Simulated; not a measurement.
# Magnetic order in a calculation of GdGe₂

GdGe₂ (space group I4₁/amd, No. 141). Collinear spins, PBEsol+U. Red arrows stand for moments up, blue ones for moments down; the arrows' direction in space is only a way to draw them. Other atoms are drawn small. Thin lines mark a cell that repeats in the calculation.

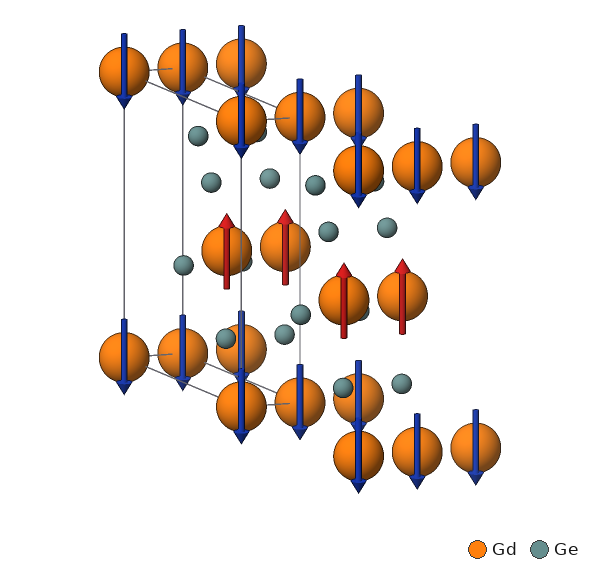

The Gd atoms carry 7.12 μB each, as the program attributes them to the atoms. Counted once each, as many moments point up as down, so the order is antiferromagnetic; the picture shows some atoms more than once. Seen from any one Gd atom, all four Gd at 4.01 Å are parallel; all four Gd at 4.56 Å are antiparallel; all four Gd at 5.67 Å are parallel. One run doesn't tell whether another order has a lower energy.

Run time: 2.9 min on 4 threads of Arm Neoverse V1, shared host (SCF, PBEsol+U, spin-polarised, GdGe2, 6 atoms, k-mesh 14×14×14, cutoff 420 eV).
